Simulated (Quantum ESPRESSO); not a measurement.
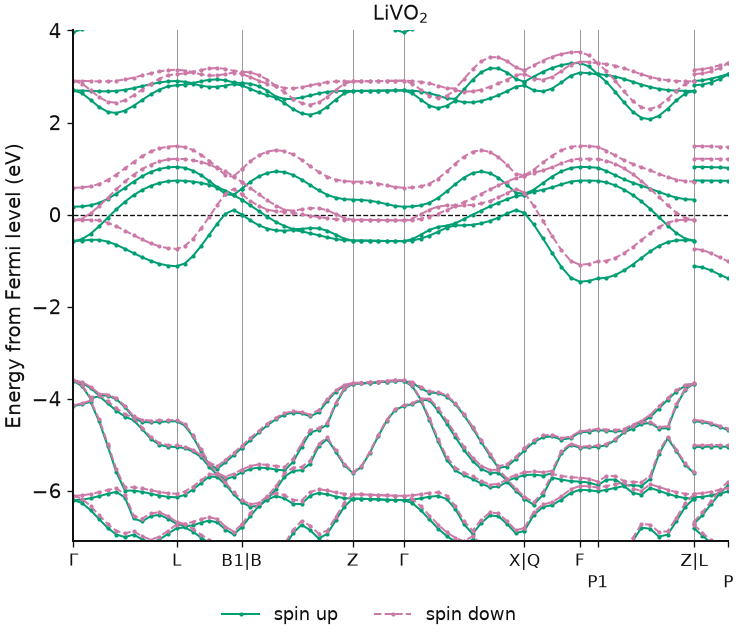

Band structure of LiVO$_{2}$, space group R-3m, 4 atoms in the primitive cell (a = 2.837 Å, c = 14.773 Å (hexagonal axes)). Quantum ESPRESSO; PBEsol, GBRV 1.5 PBEsol, collinear spin, ferromagnetic start, no spin-orbit coupling, 8×8×8 k mesh, 612 eV cutoff, Fermi-Dirac smearing of 0.05 eV. Energies are counted from the Fermi level.

A metal: bands cross the Fermi level along this path. At P1 the nearest levels lie 1.02 eV below and 0.73 eV above the Fermi level.

The run ends ferromagnetic, with 0.46 μB a cell. The k mesh is coarse. Semilocal functionals often make such compounds metallic where correlation or magnetic order opens a gap, which also shifts bond lengths. The magnetic state is the one that this start led to; another may lie lower. Bands are joined in order of energy, so crossings between the computed points show as kinks or gaps. In reduced coordinates of the cell that was run, L is (0.5, 0, 0), B1 is (0.5, 0.185, −0.185), B is (0.815, 0.5, 0.185), Z is (0.5, 0.5, 0.5), X is (0.343, 0, −0.343), Q is (0.657, 0.343, 0), F is (0.5, 0.5, 0) and P1 is (0.657, 0.657, 0.185).

The Quantum ESPRESSO run behind this (4 atoms in its input) took 30 min on one thread of Arm Neoverse V2. The host was shared with other jobs, which can slow a run. Quantum ESPRESSO was version 7.5.
